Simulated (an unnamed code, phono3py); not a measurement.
# NaCl: lattice thermal conductivity, full xx against temperature, fitted and tested on a withheld row

The database entry behind the starting cell differs from later determinations by our own check (an axis about 0.4 % short against later determinations), so it need not match the best structure at ambient conditions.

System: NaCl, 1 Na and 1 Cl in the cell, space group Fm-3m. Cell as run: a = 3.961, b = 3.961, c = 3.961 Å, angles 60.0, 60.0, 60.0°, 2 atoms. From the study “NaCl (Fm-3m): lattice thermal conductivity”.

Method: DFT PBEsol, scalar-relativistic, plane waves, PAW (unnamed code). Settings shared by all rows: cutoff 420 eV, 6×6×6 k-mesh, fixed occupations, third order supercell 3×3×3, pair cutoff 5.001 Å, distances inside cutoff 3, atoms in the supercell 54, q-mesh of the transport sums 19×19×19, isotopes natural, dipole term asked on, 6×6×6 q-mesh. The program's warnings: rigid motions undeclared. A measured thermal conductivity near room temperature is 7.1 W/m/K (arXiv:1611.05714); the calculated 8.94 W/m/K differs by +26 %. Four-phonon, defect and boundary scattering, which are left out, would lower the calculated value; thermal expansion is left out too. The conductivities include the coherence part between close branches; the shares for grains, isotopes, branches and paths are of the relaxation-time populations alone. Cubic couplings among atoms farther apart than the pair cutoff are dropped, and neither the cutoff nor the q-mesh was shown to be converged here.

Results; the value marked ? is withheld:

```csv
temperature (K),"lattice thermal conductivity, full xx (W/m/K)"
100,24.63
150,16.95
200,13.01
300,8.94
400,6.84
500,5.55
600,4.69
800,?
```

What lattice thermal conductivity, full xx should the row at temperature = 800 K hold? Fit a suitable law to the other rows.

**Law.** When phonons scatter mainly on other phonons, their number grows with T and κ falls roughly as 1/T at high temperature, a straight line of ln κ against ln T. Only rows from 300 K up are used. In symbols, ln κ = c0 + c1 ln T, with lattice thermal conductivity, full xx in W/m/K.

**Fit.** Least squares on 4 rows: the means are 6.0767 for ln T and 1.84313 for ln κ; the sums about the means are Sxx = 0.267858 and Sxy = -0.24949. So c1 = Sxy/Sxx = -0.93143 and c0 = 1.84313 − c1 × 6.0767 = 7.5031.

```csv
temperature (K),ln T,ln κ,computed,fit,computed − fit
300,5.7038,2.1905,8.94,8.939,0.001
400,5.9915,1.9228,6.84,6.838,0.002
500,6.2146,1.7138,5.55,5.555,-0.005
600,6.3969,1.5454,4.69,4.687,0.003
```

The exponent is c1 = -0.931, against −1 for the simple law.

**Prediction.** At temperature = 800 K, ln T = 6.6846, the fit gives ln κ = 1.2769, so the law predicts 3.585 W/m/K. The computed value is 3.61 W/m/K, 0.025 above the prediction (0.7 % of it). The row lies beyond the fitted rows, so this is an extrapolation.

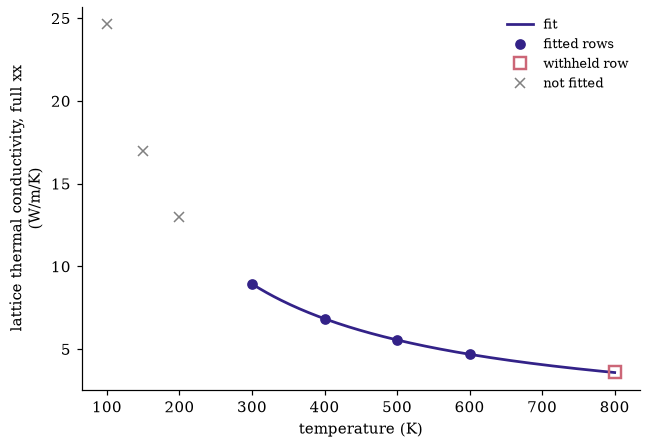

The rows, the fitted law and the withheld row.

Cost of the run (unnamed code, finite-displacement phonons and thermal conductivity, PBEsol, NaCl, 2 atoms in the unit cell, k-mesh 6×6×6, cutoff 420 eV, q-mesh 6×6×6, third-order supercell 3×3×3, dense mesh 19×19×19): 31 min of wall time on 4 threads of Arm Neoverse V1, shared host.

[Logs are printed without paths, hosts, clocks, repeated set-up lines and the standing remarks that a program may print on its own settings, such as how far it seeks lower states.]

[Hosts, paths, dates, database ids (printed as entryN), source tags and the programs' standing remarks are cut or masked in the printed files.]

[A step with changed settings may run another functional than the one named; its input shows which.]
